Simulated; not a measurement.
**HCl: a two-dimensional strain map**

This session takes HCl and sets out to strain the cell in the xy plane and along z independently.

Method: DFT PBE+D3(BJ), scalar-relativistic, plane waves, PAW.

### 1 Starting point

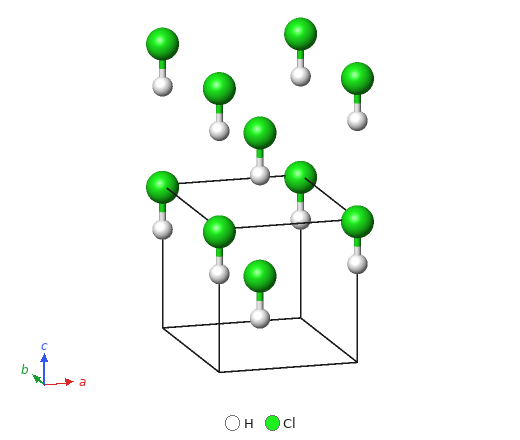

The starting structure, seen slightly off an axis (hydrogen white, chlorine green). 1×1×2 cells are drawn. Atoms on the faces are drawn again on the opposite ones. The cell drawn here is the conventional one.

Coordinates:

```xyz
2
Lattice="-2.1254 2.8742 2.1719 2.1254 -2.8742 2.1719 2.1254 2.8742 -2.1719" Properties=species:S:1:pos:R:3 pbc="T T T"
H     0.0000    0.0000    2.9821
Cl    0.0000    0.0000    4.2633
```

It goes back to an entry of the Materials Project, which need not be the stable form.

No relaxation comes first: the listed cell is the starting point.

### 2 Zero of energy

Reference values: F = -1096.3884 eV; pressure 0.03 GPa; largest force 0.279 eV/Å; gap on the mesh 5.15 eV. It was computed beforehand with the settings of the runs below.

### 3 Setting up a two-dimensional strain map

The cell is strained by p along both x and y and by q along z, with fractional coordinates fixed.

### 4 p = -0.050, q = -0.050

Input file input.yaml:

```yaml
crystal:
  lattice:
    - [-2.01910055, 2.73047195, 2.0633088]
    - [2.01910055, -2.73047195, 2.0633088]
    - [2.01910055, 2.73047195, -2.0633088]
  atoms:
    - { symbol: H, position: [0.686524, 0.686524, 0.0] }
    - { symbol: Cl, position: [0.981476, 0.981476, 0.0] }
basis:
  ecutwfc: 420
kpoints:
  mp_grid: { grid: [8, 8, 8] }
hamiltonian:
  xc: pbe
  dispersion: d3bj
scf:
  occupations: { method: gaussian, width: 0.05 }
output:
  forces: true
  stress: true
  eigenvalues: true
```

Standard output, shortened:

```text
Warning: RAYON_NUM_THREADS=1 ignored (pool sized by the plan → 1); use --threads N
[...]
Pseudopotentials: kind: paw
Pseudopotential: H, paw, valence charge 1, recommended cutoff 420 eV (normal), H.paw
Pseudopotential: Cl, paw, valence charge 7, recommended cutoff 420 eV (normal), Cl.paw
Functional definition: PBE
[...]
Crystal: 2 atoms, lattice volume = 45.501 Å³
Basis set: ecut = 420 eV, 917 PW (Γ), exchange–correlation on 54×54×54 points (8 copies of the dense FFT grid, shifted against one another)
Bands: 8, of which v1, the nominal top of the filled ones, is band 4 counted from 1 (3 counted from 0)
Symmetry: 4 space group operations
Space group: Imm2 (ITA 44), of the structure as read, at distance tolerance 3.6e-5 Å
k-points: 95 of 512 (time reversal used)
[...]
SCF iter   1: F=—  HF=-1096.309267 eV  |F-HF|=—  |Δ(HF+E_count)|=         —  Δρ=1.35e-3  dr2=3.21e-4  ethr=1.77e-3  ⟨swp⟩=6.5  Hψ=6566  notcnv=0
[...]
SCF iter   6: F=-1096.308779 eV  HF=-1096.308779 eV  |F-HF|=4.27e-10  |Δ(HF+E_count)|=   1.11e-8  Δρ=2.79e-6  dr2=1.60e-9  ethr=5.81e-10  ⟨swp⟩=2.9  Hψ=2895  notcnv=0
[...]
SCF converged after 6 iterations
Free energy (F): -1096.308779 eV
[...]
E sigma→0 (E₀):  -1096.308779 eV
Fermi energy:    0.287515 eV
[...]
--- Forces (eV/Å), atoms counted from 1 ---
  atom   1  H     -0.00000000     0.00000000    -2.65811984
  atom   2  Cl    -0.00000000     0.00000000     2.65811373
[...]
--- Stress (GPa, compression-positive) ---
       -0.068836       0.000000       0.000000
        0.000000      -0.426060      -0.000000
        0.000000      -0.000000      11.751163
  P = ⅓ Tr σ = 3.7521 GPa (37.521 kbar)
--- Band table (eV; the first three rows and the last of 95) ---
  k-point 0: bands = ["-16.6420", "-6.4191", "-2.4413", "-2.4311", "3.0061", "6.5461", "9.4712", "10.3980"]
[...]
```

Run time: 1.2 s. Hardware: 1 thread of an x86-64 CPU, shared host; peak memory 0.39 GiB.

### 5 At p = -0.050, q = 0.000

input.yaml, as its differences from that of step 4:

```diff
@@ -2,5 +2,5 @@
   lattice:
-    - [-2.01910055, 2.73047195, 2.0633088]
-    - [2.01910055, -2.73047195, 2.0633088]
-    - [2.01910055, 2.73047195, -2.0633088]
+    - [-2.01910055, 2.73047195, 2.171904]
+    - [2.01910055, -2.73047195, 2.171904]
+    - [2.01910055, 2.73047195, -2.171904]
   atoms:
```

Standard output, shortened:

```text
[...]
SCF converged after 6 iterations
Free energy (F): -1096.402145 eV
[...]
E sigma→0 (E₀):  -1096.402145 eV
Fermi energy:    -0.103711 eV
[...]
--- Forces (eV/Å), atoms counted from 1 ---
  atom   1  H     -0.00000000     0.00000000    -0.28368471
  atom   2  Cl    -0.00000000     0.00000000     0.28368630
[...]
--- Stress (GPa, compression-positive) ---
       -0.125046       0.000000       0.000000
        0.000000      -0.577690      -0.000000
        0.000000      -0.000000       1.344620
  P = ⅓ Tr σ = 0.2140 GPa (2.140 kbar)
--- Band table (eV; the first three rows and the last of 95) ---
  k-point 0: bands = ["-16.5741", "-6.5012", "-2.6886", "-2.6315", "2.4240", "6.3546", "8.8739", "10.3186"]
[...]
```

Wall time 1.2 s (1 thread of an x86-64 CPU, shared host); peak memory 0.39 GiB.

### 6 Point p = -0.050, q = 0.050

input.yaml, as its differences from that of step 5:

```diff
@@ -2,5 +2,5 @@
   lattice:
-    - [-2.01910055, 2.73047195, 2.171904]
-    - [2.01910055, -2.73047195, 2.171904]
-    - [2.01910055, 2.73047195, -2.171904]
+    - [-2.01910055, 2.73047195, 2.2804992]
+    - [2.01910055, -2.73047195, 2.2804992]
+    - [2.01910055, 2.73047195, -2.2804992]
   atoms:
```

Standard output, shortened:

```text
[...]
SCF converged after 6 iterations
Free energy (F): -1096.364375 eV
[...]
E sigma→0 (E₀):  -1096.364375 eV
Fermi energy:    -0.469853 eV
[...]
--- Forces (eV/Å), atoms counted from 1 ---
  atom   1  H      0.00000000     0.00000000     1.38672879
  atom   2  Cl     0.00000000     0.00000000    -1.38670781
[...]
--- Stress (GPa, compression-positive) ---
       -0.170967       0.000000       0.000000
        0.000000      -0.701458       0.000000
        0.000000       0.000000      -5.959090
  P = ⅓ Tr σ = -2.2772 GPa (-22.772 kbar)
--- Band table (eV; the first three rows and the last of 95) ---
  k-point 0: bands = ["-16.5327", "-6.5466", "-2.9192", "-2.8180", "1.8783", "6.1473", "8.3587", "10.2476"]
[...]
```

Wall time 1.4 s (1 thread of an x86-64 CPU, shared host); peak memory 0.4 GiB.

### 7 Point p = 0.000, q = -0.050

input.yaml, as its differences from that of step 6:

```diff
@@ -2,5 +2,5 @@
   lattice:
-    - [-2.01910055, 2.73047195, 2.2804992]
-    - [2.01910055, -2.73047195, 2.2804992]
-    - [2.01910055, 2.73047195, -2.2804992]
+    - [-2.125369, 2.874181, 2.0633088]
+    - [2.125369, -2.874181, 2.0633088]
+    - [2.125369, 2.874181, -2.0633088]
   atoms:
```

Standard output, shortened:

```text
Warning: RAYON_NUM_THREADS=1 ignored (pool sized by the plan → 1); use --threads N
[...]
Pseudopotentials: kind: paw
Pseudopotential: H, paw, valence charge 1, recommended cutoff 420 eV (normal), H.paw
Pseudopotential: Cl, paw, valence charge 7, recommended cutoff 420 eV (normal), Cl.paw
Functional definition: PBE
[...]
Crystal: 2 atoms, lattice volume = 50.416 Å³
Basis set: ecut = 420 eV, 957 PW (Γ), exchange–correlation on 60×60×60 points (8 copies of the dense FFT grid, shifted against one another)
Bands: 8, of which v1, the nominal top of the filled ones, is band 4 counted from 1 (3 counted from 0)
Symmetry: 4 space group operations
Space group: Imm2 (ITA 44), of the structure as read, at distance tolerance 3.7e-5 Å
k-points: 95 of 512 (time reversal used)
[...]
SCF iter   1: F=—  HF=-1096.298264 eV  |F-HF|=—  |Δ(HF+E_count)|=         —  Δρ=1.32e-3  dr2=3.96e-4  ethr=1.77e-3  ⟨swp⟩=6.5  Hψ=6602  notcnv=0
[...]
SCF iter   6: F=-1096.297861 eV  HF=-1096.297861 eV  |F-HF|=1.84e-10  |Δ(HF+E_count)|=   2.16e-8  Δρ=2.69e-6  dr2=1.99e-9  ethr=4.75e-10  ⟨swp⟩=3.0  Hψ=2890  notcnv=0
[...]
SCF converged after 6 iterations
Free energy (F): -1096.297861 eV
[...]
E sigma→0 (E₀):  -1096.297861 eV
Fermi energy:    -0.328884 eV
[...]
--- Forces (eV/Å), atoms counted from 1 ---
  atom   1  H      0.00000000     0.00000000    -2.65829010
  atom   2  Cl     0.00000000     0.00000000     2.65827712
[...]
--- Stress (GPa, compression-positive) ---
       -0.321289       0.000000       0.000000
        0.000000      -0.538649       0.000000
        0.000000       0.000000      10.427006
  P = ⅓ Tr σ = 3.1890 GPa (31.890 kbar)
--- Band table (eV; the first three rows and the last of 95) ---
  k-point 0: bands = ["-17.1077", "-6.9888", "-3.1002", "-3.0747", "2.4169", "5.6502", "9.0954", "9.4607"]
[...]
```

It took 1.3 s on 1 thread of an x86-64 CPU, shared host; peak memory 0.41 GiB.

### 8 p = 0.000, q = 0.050

input.yaml, as its differences from that of step 7:

```diff
@@ -2,5 +2,5 @@
   lattice:
-    - [-2.125369, 2.874181, 2.0633088]
-    - [2.125369, -2.874181, 2.0633088]
-    - [2.125369, 2.874181, -2.0633088]
+    - [-2.125369, 2.874181, 2.2804992]
+    - [2.125369, -2.874181, 2.2804992]
+    - [2.125369, 2.874181, -2.2804992]
   atoms:
```

Standard output, shortened:

```text
Warning: RAYON_NUM_THREADS=1 ignored (pool sized by the plan → 1); use --threads N
[...]
Pseudopotentials: kind: paw
Pseudopotential: H, paw, valence charge 1, recommended cutoff 420 eV (normal), H.paw
Pseudopotential: Cl, paw, valence charge 7, recommended cutoff 420 eV (normal), Cl.paw
Functional definition: PBE
[...]
Crystal: 2 atoms, lattice volume = 55.723 Å³
Basis set: ecut = 420 eV, 1077 PW (Γ), exchange–correlation on 60×60×60 points (8 copies of the dense FFT grid, shifted against one another)
Bands: 8, of which v1, the nominal top of the filled ones, is band 4 counted from 1 (3 counted from 0)
Symmetry: 4 space group operations
Space group: Imm2 (ITA 44), of the structure as read, at distance tolerance 3.8e-5 Å
k-points: 95 of 512 (time reversal used)
[...]
SCF iter   1: F=—  HF=-1096.347510 eV  |F-HF|=—  |Δ(HF+E_count)|=         —  Δρ=1.22e-3  dr2=7.03e-4  ethr=1.77e-3  ⟨swp⟩=6.0  Hψ=6326  notcnv=0
[...]
SCF iter   6: F=-1096.347968 eV  HF=-1096.347968 eV  |F-HF|=4.42e-8  |Δ(HF+E_count)|=   3.31e-8  Δρ=1.18e-5  dr2=7.13e-8  ethr=1.25e-9  ⟨swp⟩=6.0  Hψ=4127  notcnv=0
[...]
SCF converged after 6 iterations
Free energy (F): -1096.347968 eV
[...]
E sigma→0 (E₀):  -1096.347968 eV
Fermi energy:    -1.023035 eV
[...]
--- Forces (eV/Å), atoms counted from 1 ---
  atom   1  H      0.00000000     0.00000000     1.39601524
  atom   2  Cl     0.00000000     0.00000000    -1.39592494
[...]
--- Stress (GPa, compression-positive) ---
       -0.348005       0.000000       0.000000
        0.000000      -0.671023       0.000000
        0.000000       0.000000      -5.530215
  P = ⅓ Tr σ = -2.1831 GPa (-21.831 kbar)
--- Band table (eV; the first three rows and the last of 95) ---
  k-point 0: bands = ["-16.9534", "-7.0777", "-3.4663", "-3.4231", "1.3771", "5.2781", "7.9885", "9.3264"]
[...]
```

It took 1.3 s on 1 thread of an x86-64 CPU, shared host; peak memory 0.41 GiB.

### 9 Point p = 0.050, q = -0.050

input.yaml, as its differences from that of step 8:

```diff
@@ -2,5 +2,5 @@
   lattice:
-    - [-2.125369, 2.874181, 2.2804992]
-    - [2.125369, -2.874181, 2.2804992]
-    - [2.125369, 2.874181, -2.2804992]
+    - [-2.23163745, 3.01789005, 2.0633088]
+    - [2.23163745, -3.01789005, 2.0633088]
+    - [2.23163745, 3.01789005, -2.0633088]
   atoms:
```

Standard output, shortened:

```text
[...]
SCF converged after 6 iterations
Free energy (F): -1096.283077 eV
[...]
E sigma→0 (E₀):  -1096.283077 eV
Fermi energy:    -0.846552 eV
[...]
--- Forces (eV/Å), atoms counted from 1 ---
  atom   1  H      0.00000000     0.00000000    -2.65750211
  atom   2  Cl     0.00000000     0.00000000     2.65749039
[...]
--- Stress (GPa, compression-positive) ---
       -0.394618       0.000000       0.000000
        0.000000      -0.546770       0.000000
        0.000000       0.000000       9.363687
  P = ⅓ Tr σ = 2.8074 GPa (28.074 kbar)
--- Band table (eV; the first three rows and the last of 95) ---
  k-point 0: bands = ["-17.5204", "-7.4714", "-3.6608", "-3.6186", "1.9255", "4.8972", "8.6468", "8.7736"]
[...]
```

Run time: 1.4 s. Hardware: 1 thread of an x86-64 CPU, shared host; peak memory 0.41 GiB.

### 10 p = 0.050, q = 0.000

input.yaml, as its differences from that of step 9:

```diff
@@ -2,5 +2,5 @@
   lattice:
-    - [-2.23163745, 3.01789005, 2.0633088]
-    - [2.23163745, -3.01789005, 2.0633088]
-    - [2.23163745, 3.01789005, -2.0633088]
+    - [-2.23163745, 3.01789005, 2.171904]
+    - [2.23163745, -3.01789005, 2.171904]
+    - [2.23163745, 3.01789005, -2.171904]
   atoms:
```

Standard output, shortened:

```text
[...]
SCF converged after 6 iterations
Free energy (F): -1096.371906 eV
[...]
E sigma→0 (E₀):  -1096.371906 eV
Fermi energy:    -1.177484 eV
[...]
--- Forces (eV/Å), atoms counted from 1 ---
  atom   1  H      0.00000000     0.00000000    -0.27542189
  atom   2  Cl     0.00000000     0.00000000     0.27543793
[...]
--- Stress (GPa, compression-positive) ---
       -0.390022       0.000000       0.000000
        0.000000      -0.576361       0.000000
        0.000000       0.000000       0.860905
  P = ⅓ Tr σ = -0.0352 GPa (-0.352 kbar)
--- Band table (eV; the first three rows and the last of 95) ---
  k-point 0: bands = ["-17.4079", "-7.5170", "-3.7996", "-3.7835", "1.4285", "4.7207", "8.1844", "8.5824"]
[...]
```

It took 1.3 s on 1 thread of an x86-64 CPU, shared host; peak memory 0.41 GiB.

### 11 At p = 0.050, q = 0.050

input.yaml, as its differences from that of step 10:

```diff
@@ -2,5 +2,5 @@
   lattice:
-    - [-2.23163745, 3.01789005, 2.171904]
-    - [2.23163745, -3.01789005, 2.171904]
-    - [2.23163745, 3.01789005, -2.171904]
+    - [-2.23163745, 3.01789005, 2.2804992]
+    - [2.23163745, -3.01789005, 2.2804992]
+    - [2.23163745, 3.01789005, -2.2804992]
   atoms:
```

Standard output, shortened:

```text
[...]
SCF converged after 6 iterations
Free energy (F): -1096.329930 eV
[...]
E sigma→0 (E₀):  -1096.329930 eV
Fermi energy:    -1.486195 eV
[...]
--- Forces (eV/Å), atoms counted from 1 ---
  atom   1  H      0.00000000     0.00000000     1.40325678
  atom   2  Cl     0.00000000     0.00000000    -1.40324744
[...]
--- Stress (GPa, compression-positive) ---
       -0.385000       0.000000       0.000000
        0.000000      -0.600560       0.000000
        0.000000       0.000000      -5.099979
  P = ⅓ Tr σ = -2.0285 GPa (-20.285 kbar)
--- Band table (eV; the first three rows and the last of 95) ---
  k-point 0: bands = ["-17.3262", "-7.5269", "-3.9390", "-3.9298", "0.9574", "4.5414", "7.6729", "8.5255"]
[...]
```

Wall time 1.3 s (1 thread of an x86-64 CPU, shared host); peak memory 0.42 GiB.

### 12 p = -0.050, q = -0.025

input.yaml, as its differences from that of step 11:

```diff
@@ -2,5 +2,5 @@
   lattice:
-    - [-2.23163745, 3.01789005, 2.2804992]
-    - [2.23163745, -3.01789005, 2.2804992]
-    - [2.23163745, 3.01789005, -2.2804992]
+    - [-2.01910055, 2.73047195, 2.1176064]
+    - [2.01910055, -2.73047195, 2.1176064]
+    - [2.01910055, 2.73047195, -2.1176064]
   atoms:
```

Standard output, shortened:

```text
[...]
SCF converged after 6 iterations
Free energy (F): -1096.374865 eV
[...]
E sigma→0 (E₀):  -1096.374865 eV
Fermi energy:    0.088406 eV
[...]
--- Forces (eV/Å), atoms counted from 1 ---
  atom   1  H      0.00000000    -0.00000000    -1.36885564
  atom   2  Cl     0.00000000     0.00000000     1.36886998
[...]
--- Stress (GPa, compression-positive) ---
       -0.098234       0.000000      -0.000000
        0.000000      -0.505482      -0.000000
       -0.000000      -0.000000       6.096034
  P = ⅓ Tr σ = 1.8308 GPa (18.308 kbar)
--- Band table (eV; the first three rows and the last of 95) ---
  k-point 0: bands = ["-16.6045", "-6.4654", "-2.5671", "-2.5331", "2.7099", "6.4518", "9.1613", "10.3571"]
[...]
```

It took 1.1 s on 1 thread of an x86-64 CPU, shared host; peak memory 0.38 GiB.

### 13 Point p = -0.050, q = 0.025

input.yaml, as its differences from that of step 12:

```diff
@@ -2,5 +2,5 @@
   lattice:
-    - [-2.01910055, 2.73047195, 2.1176064]
-    - [2.01910055, -2.73047195, 2.1176064]
-    - [2.01910055, 2.73047195, -2.1176064]
+    - [-2.01910055, 2.73047195, 2.2262016]
+    - [2.01910055, -2.73047195, 2.2262016]
+    - [2.01910055, 2.73047195, -2.2262016]
   atoms:
```

Standard output, shortened:

```text
[...]
SCF converged after 6 iterations
Free energy (F): -1096.396875 eV
[...]
E sigma→0 (E₀):  -1096.396875 eV
Fermi energy:    -0.289623 eV
[...]
--- Forces (eV/Å), atoms counted from 1 ---
  atom   1  H      0.00000000     0.00000000     0.62651411
  atom   2  Cl     0.00000000     0.00000000    -0.62651161
[...]
--- Stress (GPa, compression-positive) ---
       -0.149216       0.000000       0.000000
        0.000000      -0.642834       0.000000
        0.000000       0.000000      -2.636048
  P = ⅓ Tr σ = -1.1427 GPa (-11.427 kbar)
--- Band table (eV; the first three rows and the last of 95) ---
  k-point 0: bands = ["-16.5504", "-6.5279", "-2.8060", "-2.7264", "2.1471", "6.2532", "8.6070", "10.2821"]
[...]
```

It took 1.1 s on 1 thread of an x86-64 CPU, shared host; peak memory 0.4 GiB.

### 14 Point p = -0.025, q = -0.050

input.yaml, as its differences from that of step 13:

```diff
@@ -2,5 +2,5 @@
   lattice:
-    - [-2.01910055, 2.73047195, 2.2262016]
-    - [2.01910055, -2.73047195, 2.2262016]
-    - [2.01910055, 2.73047195, -2.2262016]
+    - [-2.072234775, 2.802326475, 2.0633088]
+    - [2.072234775, -2.802326475, 2.0633088]
+    - [2.072234775, 2.802326475, -2.0633088]
   atoms:
```

Standard output, shortened:

```text
[...]
SCF converged after 6 iterations
Free energy (F): -1096.304082 eV
[...]
E sigma→0 (E₀):  -1096.304082 eV
Fermi energy:    -0.036190 eV
[...]
--- Forces (eV/Å), atoms counted from 1 ---
  atom   1  H     -0.00000000     0.00000000    -2.65836134
  atom   2  Cl     0.00000000     0.00000000     2.65834851
[...]
--- Stress (GPa, compression-positive) ---
       -0.226353       0.000000       0.000000
        0.000000      -0.500039       0.000000
        0.000000       0.000000      11.050017
  P = ⅓ Tr σ = 3.4412 GPa (34.412 kbar)
--- Band table (eV; the first three rows and the last of 95) ---
  k-point 0: bands = ["-16.8819", "-6.7162", "-2.7808", "-2.7702", "2.6978", "6.0784", "9.2757", "9.9121"]
[...]
```

Run time: 1.1 s. Hardware: 1 thread of an x86-64 CPU, shared host; peak memory 0.4 GiB.

### 15 Point p = -0.025, q = 0.000

input.yaml, as its differences from that of step 14:

```diff
@@ -2,5 +2,5 @@
   lattice:
-    - [-2.072234775, 2.802326475, 2.0633088]
-    - [2.072234775, -2.802326475, 2.0633088]
-    - [2.072234775, 2.802326475, -2.0633088]
+    - [-2.072234775, 2.802326475, 2.171904]
+    - [2.072234775, -2.802326475, 2.171904]
+    - [2.072234775, 2.802326475, -2.171904]
   atoms:
```

Standard output, shortened:

```text
Warning: RAYON_NUM_THREADS=1 ignored (pool sized by the plan → 1); use --threads N
[...]
Pseudopotentials: kind: paw
Pseudopotential: H, paw, valence charge 1, recommended cutoff 420 eV (normal), H.paw
Pseudopotential: Cl, paw, valence charge 7, recommended cutoff 420 eV (normal), Cl.paw
Functional definition: PBE
[...]
Crystal: 2 atoms, lattice volume = 50.450 Å³
Basis set: ecut = 420 eV, 969 PW (Γ), exchange–correlation on 60×60×60 points (8 copies of the dense FFT grid, shifted against one another)
Bands: 8, of which v1, the nominal top of the filled ones, is band 4 counted from 1 (3 counted from 0)
Symmetry: 4 space group operations
Space group: Imm2 (ITA 44), of the structure as read, at distance tolerance 3.7e-5 Å
k-points: 95 of 512 (time reversal used)
[...]
SCF iter   1: F=—  HF=-1096.395520 eV  |F-HF|=—  |Δ(HF+E_count)|=         —  Δρ=1.17e-3  dr2=3.52e-4  ethr=1.77e-3  ⟨swp⟩=6.2  Hψ=6429  notcnv=0
[...]
SCF iter   6: F=-1096.395830 eV  HF=-1096.395830 eV  |F-HF|=3.30e-9  |Δ(HF+E_count)|=   3.37e-8  Δρ=3.21e-6  dr2=4.93e-9  ethr=1.25e-9  ⟨swp⟩=5.0  Hψ=2864  notcnv=0
[...]
SCF converged after 6 iterations
Free energy (F): -1096.395830 eV
[...]
E sigma→0 (E₀):  -1096.395830 eV
Fermi energy:    -0.411762 eV
[...]
--- Forces (eV/Å), atoms counted from 1 ---
  atom   1  H      0.00000000     0.00000000    -0.28141047
  atom   2  Cl     0.00000000     0.00000000     0.28141896
[...]
--- Stress (GPa, compression-positive) ---
       -0.258554       0.000000       0.000000
        0.000000      -0.606527       0.000000
        0.000000       0.000000       1.178134
  P = ⅓ Tr σ = 0.1044 GPa (1.044 kbar)
--- Band table (eV; the first three rows and the last of 95) ---
  k-point 0: bands = ["-16.8018", "-6.7882", "-2.9937", "-2.9637", "2.1402", "5.8926", "8.6804", "9.8371"]
[...]
```

Run time: 1.1 s. Hardware: 1 thread of an x86-64 CPU, shared host; peak memory 0.4 GiB.

### 16 At p = -0.025, q = 0.050

input.yaml, as its differences from that of step 15:

```diff
@@ -2,5 +2,5 @@
   lattice:
-    - [-2.072234775, 2.802326475, 2.171904]
-    - [2.072234775, -2.802326475, 2.171904]
-    - [2.072234775, 2.802326475, -2.171904]
+    - [-2.072234775, 2.802326475, 2.2804992]
+    - [2.072234775, -2.802326475, 2.2804992]
+    - [2.072234775, 2.802326475, -2.2804992]
   atoms:
```

Standard output, shortened:

```text
Warning: RAYON_NUM_THREADS=1 ignored (pool sized by the plan → 1); use --threads N
[...]
Pseudopotentials: kind: paw
Pseudopotential: H, paw, valence charge 1, recommended cutoff 420 eV (normal), H.paw
Pseudopotential: Cl, paw, valence charge 7, recommended cutoff 420 eV (normal), Cl.paw
Functional definition: PBE
[...]
Crystal: 2 atoms, lattice volume = 52.972 Å³
Basis set: ecut = 420 eV, 1005 PW (Γ), exchange–correlation on 60×60×60 points (8 copies of the dense FFT grid, shifted against one another)
Bands: 8, of which v1, the nominal top of the filled ones, is band 4 counted from 1 (3 counted from 0)
Symmetry: 4 space group operations
Space group: Imm2 (ITA 44), of the structure as read, at distance tolerance 3.8e-5 Å
k-points: 95 of 512 (time reversal used)
[...]
SCF iter   1: F=—  HF=-1096.356182 eV  |F-HF|=—  |Δ(HF+E_count)|=         —  Δρ=1.21e-3  dr2=6.16e-4  ethr=1.77e-3  ⟨swp⟩=6.0  Hψ=6312  notcnv=0
[...]
SCF iter   6: F=-1096.356577 eV  HF=-1096.356577 eV  |F-HF|=2.81e-8  |Δ(HF+E_count)|=   5.57e-9  Δρ=1.00e-5  dr2=4.45e-8  ethr=1.25e-9  ⟨swp⟩=5.4  Hψ=3967  notcnv=0
[...]
SCF converged after 6 iterations
Free energy (F): -1096.356577 eV
[...]
E sigma→0 (E₀):  -1096.356577 eV
Fermi energy:    -0.759049 eV
[...]
--- Forces (eV/Å), atoms counted from 1 ---
  atom   1  H      0.00000000     0.00000000     1.39169565
  atom   2  Cl     0.00000000     0.00000000    -1.39164214
[...]
--- Stress (GPa, compression-positive) ---
       -0.284323       0.000000       0.000000
        0.000000      -0.693559       0.000000
        0.000000       0.000000      -5.747392
  P = ⅓ Tr σ = -2.2418 GPa (-22.418 kbar)
--- Band table (eV; the first three rows and the last of 95) ---
  k-point 0: bands = ["-16.7494", "-6.8235", "-3.2028", "-3.1344", "1.6163", "5.6946", "8.1660", "9.7703"]
[...]
```

It took 1.2 s on 1 thread of an x86-64 CPU, shared host; peak memory 0.4 GiB.

[end of part 1 of 2]
